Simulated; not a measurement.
# Formation energy and levels of the substitutional impurity Ga_Sn in SnO2 (P4_2/mnm), part 2 of 2

Wanted: the transition levels of a substitutional impurity in SnO2 (P4_2/mnm), from a cell of 72 host atoms with 1 Sn taken out and 1 Ga put in.

Place-levels on r2SCAN runs: charge-transition levels and formation energies with image-charge correction and potential alignment at the atomic sites; PAW set soft_1.

So far: Starting point; Charge states; Levels against the band edges, r2SCAN.

**3. Levels against the band edges, r2SCAN (continued)**

Levels between the charges placed, in eV above the valence top:

```csv
,gap (eV),(+1/0),(0/−1)
r2SCAN,1.80,0.00,0.11
```

Corrections by state:

```csv
charge,moment (μB),image terms and alignment (eV),band filling (eV),ε used,"over the lowest of its charge, as the program ranks them, band filling apart (eV)"
+1,0.0,-0.136,-0.236,"principal values (10.42, 13.48, 13.48)",0.000
0,1.0,0.000,-,-,0.000
−1,0.0,0.321,-,"principal values (10.42, 13.48, 13.48)",0.000
+1,2.0,-0.117,-,"principal values (10.42, 13.48, 13.48)",0.129
```

The charged structures listed were also run neutral, and place-levels reads from each pair, by the potential or the spins, how wide the charge is by which they differ; that can be the carrier of either run.

```csv
charge,rms radius (Å),spread where it is widest against the cell (Å),wide from (Å),reading
+1,7.8,4.60,1.65,wide
−1,4.6,2.71,1.65,wide
```

The neutral runs of these pairs need not share the spin of the lowest neutral state, and very wide values only mean spread over the cell.

From the program's caveats on the states, each cut to its opening words:

- charge +1: it parts from the run at its places by a charge that spreads by about 4.6 Å along one vector (1.6 Å or more is wide), by its potential at epsilon [4.6, 4.6, [...]
- charge +1: a band-filling correction moves a carrier to the host's band edge, which changes its energy by -0.236 eV
- charge 0 (1 μB), +1 (2 μB): flagged: stability check not made
- charge −1: it parts from the run at its places by a charge that spreads by about 2.7 Å along one vector (1.6 Å or more is wide), by its potential at epsilon [4.6, 4.6, [...]
- charge −1: its displacements don't fall off away from the defect: farther atoms stand 0.01 Å off the host's places
- charge +1 (2 μB): it parts from the run at its places by a charge that spreads by about 3.2 Å along one vector (1.7 Å or more is wide), by its potential at epsilon [4.6, 4.6, [...]
- charge +1 (2 μB): its moments are held at its close (magnetization.spin_locking), by a field of 0.011 eV a Bohr magneton, and its energy and levels are of the state that this [...]

The host's formation energy from the elements is -1.867 eV per atom; it sets how far the chemical potentials can move.

Limit set by the element alone; other compounds of these elements are not counted. Chemical potentials from the elements' reference states: O 0.00 eV, Sn -5.60 eV, Ga 0.00 eV. Formation energies (O-rich), with the Fermi level at the valence top and at the conduction bottom (gap 1.80 eV):

```csv
charge,at valence top (eV),at conduction bottom (eV),correction included (eV)
+1,-3.65,-1.85,-0.37
0,-3.65,-3.65,0.00
−1,-3.54,-5.34,0.32
```

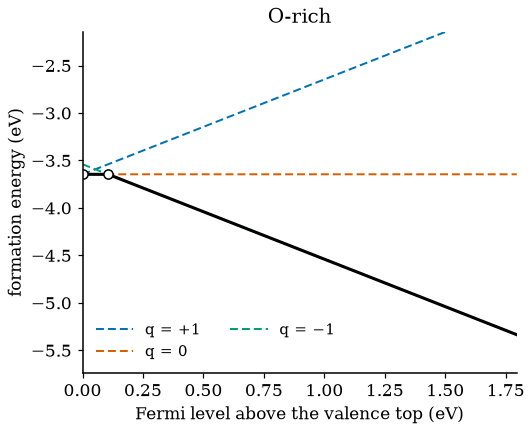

Formation energy against Fermi level; the thick line follows the lowest charge state and circles mark the transition levels.

Limit set by the element alone; other compounds of these elements are not counted. Chemical potentials from the elements' reference states: Sn 0.00 eV, O -2.80 eV, Ga 0.00 eV. Formation energy by charge state (Sn-rich; gap 1.80 eV):

```csv
charge,at valence top (eV),at conduction bottom (eV),correction included (eV)
+1,1.95,3.75,-0.37
0,1.95,1.95,0.00
−1,2.06,0.27,0.32
```

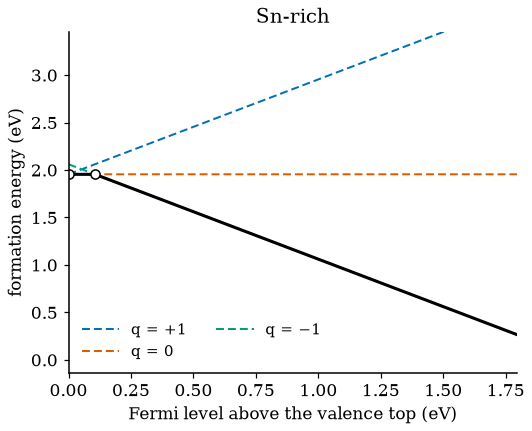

Formation energy against Fermi level; the thick line follows the lowest charge state and circles mark the transition levels.

**4. The same at the relaxations' own k-points**

The relaxations' own energies give the levels at their sampling, for comparison.

Input file levels.relax_mesh.yaml:

```yaml
host:
  run: host.relax.run
states: [qm1.relax.run, q0_M1.relax.run, qp1.relax.run, qp1_M2.relax.run]
chemical_potentials:
  Sn:
    energy: -6038.703821
    dataset: <sha256 of the dataset>
  Ga:
    energy: -3790.270342
    dataset: <sha256 of the dataset>
```

On the command line:

```sh
$ dft place-levels levels.relax_mesh.yaml -- --threads 8 --pin off --max-ram 15073MiB
```

The log of the run:

```text
[...]
(0/-1) 0.107 eV above the valence edge, 1.689 eV under the conduction edge
formation energy of charge +1: +1.953 eV with the Fermi level at the valence edge
formation energy of charge 0: +1.953 eV with the Fermi level at the valence edge
formation energy of charge -1: +2.060 eV with the Fermi level at the valence edge
  edges by r2scan, gap 1.795 eV; the host is sampled to repeats of 13.46 Å
[... the lines on each state left out ...]
```

The job ended after 0.13 s (8 threads of Arm Neoverse V2, shared host).

Levels between neighbouring charges, in eV above the valence top:

```csv
,gap (eV),(+1/0),(0/−1)
"one point at (¼, ¼, ¼)",1.80,0.00,0.11
a 2×2×2 shifted mesh,1.80,0.00,0.11
```

Going from one point at (¼, ¼, ¼) to a 2×2×2 shifted mesh moves the levels that carry no band-filling term by up to 0.00 eV and formation energies against the elements by up to 0.00 eV; band-filling terms, which differ between samplings, are in these energies.

**5. Results**

- gap of the host: 1.80 eV (r2SCAN)
- level (plus 1/0): 0.00 eV above the valence top (-0.24 eV above the valence top without the band-filling term)
- level (0/minus 1): 0.11 eV above the valence top
- lowest of the charges placed, just above the valence top (0.02 eV): 0
- lowest of the charges placed, just below the conduction bottom (0.02 eV): −1
- lowest formation energy at mid-gap of the charges run, O-rich: -4.44 eV
- lowest formation energy at mid-gap of the charges run, Sn-rich: 1.16 eV

Of the charges placed (−1, 0 and +1), the lowest changes at 0.11 eV (0/−1) above the valence top, in a gap of 1.80 eV. (0/−1) lies nearer to a band edge than the share of the finite-size correction in it (0.32 eV), and that correction holds for a localised charge alone. (0/−1) lies 0.11 eV from a band edge, less than the doubt on such levels. Charges below −1 were not placed, so these runs say nothing of levels that involve them. States placed: +1 at 0 μB and 2 μB; 0 at 1 μB; −1 at 0 μB. Other spin states or structures, where not listed, weren't placed. The program finds carriers beyond a band edge of the host and adds a band-filling term at charge +1 (-0.24 eV); steps to such a charge show no bound level, and a defect level inside a band would be read the same way. Ga is taken at its element; compounds, which aren't counted here, bound the chemical potentials and would shift these formation energies. The lowest formation energy (O-rich) is negative across the gap, so the defect would form by itself: these chemical potentials lie beyond what competing compounds allow, or the host is unstable against it. Going from one point at (¼, ¼, ¼) to a 2×2×2 shifted mesh moves the levels that carry no band-filling term by up to 0.00 eV and formation energies against the elements by up to 0.00 eV; band-filling terms, which differ between samplings, are in these energies. What this leaves open: r2SCAN makes the gap too small and tends to spread out bound carriers; where a gas molecule sets a chemical potential or the host's formation energy, its binding is uncorrected; spin–orbit coupling, which can matter with heavy atoms, is left out.

Calculation against experiment:

| quantity | measured | r2SCAN |
| --- | --- | --- |
| band gap (least gap of the host) (eV) | 3.6 | 1.80 (-1.80 eV) |

Measured values from pmc:11656248 (2024).

Verdict: The band gap is off by -1.80 eV. Local and semilocal functionals usually give gaps below the measured ones. Spin-orbit coupling, left out here, can change the gap with such heavy elements. Zero-point and thermal motion shift the measured gap.

[Logs are printed without paths, hosts, clocks, repeated set-up lines and the standing remarks that a program may print on its own settings, such as how far it seeks lower states.]

[Hosts, paths, dates, database ids (printed as entryN), source tags and the programs' standing remarks are cut or masked in the printed files.]

[Where a table of states has a column of steps, it counts the stored structures, which are thinned; the runs took as many ionic steps or more.]

[A defect's name tells the site on which it was built; relaxed atoms can leave that site.]

[For some hosts the program warned that the k-mesh of the response run may be too coarse for force constants and the static dielectric constant; such warnings are not shown here.]
